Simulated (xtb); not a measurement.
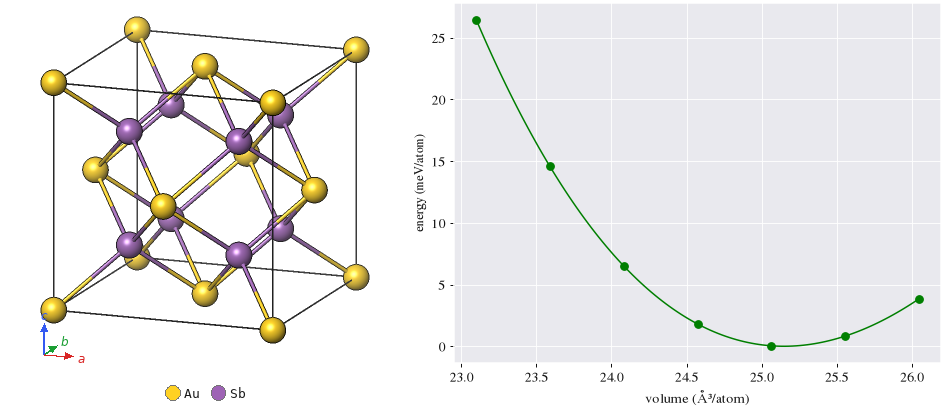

The picture above shows the energy against volume for Sb₂Au, space group Fm-3m (No. 225). The conventional cell is drawn beside the plot.

Structure:
```yaml
crystal:
  lattice:
    - [0.00000, 3.32800, 3.32800]
    - [3.32800, 0.00000, 3.32800]
    - [3.32800, 3.32800, 0.00000]
  atoms:
    - { symbol: Au, position: [0.00000, 0.00000, 0.00000] }
    - { symbol: Sb, position: [0.75000, 0.75000, 0.75000] }
    - { symbol: Sb, position: [0.25000, 0.25000, 0.25000] }
```

How it was computed, with xtb 6.7.1: interatomic potential or force field; energies at scaled volumes of the given cell, shape and fractions fixed, counted from the fit's minimum, third-order Birch-Murnaghan fit. All runs: no spin-orbit coupling.

method GFN-FF; potentials GFN FF.

> What equilibrium volume and bulk modulus follow from the curve?

A third-order Birch–Murnaghan fit gives V0 = 25.15 Å³/atom, B0 = 41.6 GPa and B′ = 6.0.

Keep in mind: periodic GFN-FF energy per atom depends on the supercell; state breaks the symmetry of the cell.

Cost: the xtb run behind this took 0.37 s of wall time on one thread of Arm Neoverse N1. The command was `xtb POSCAR --gfnff --grad`. The host was shared with other jobs, which can slow a run.
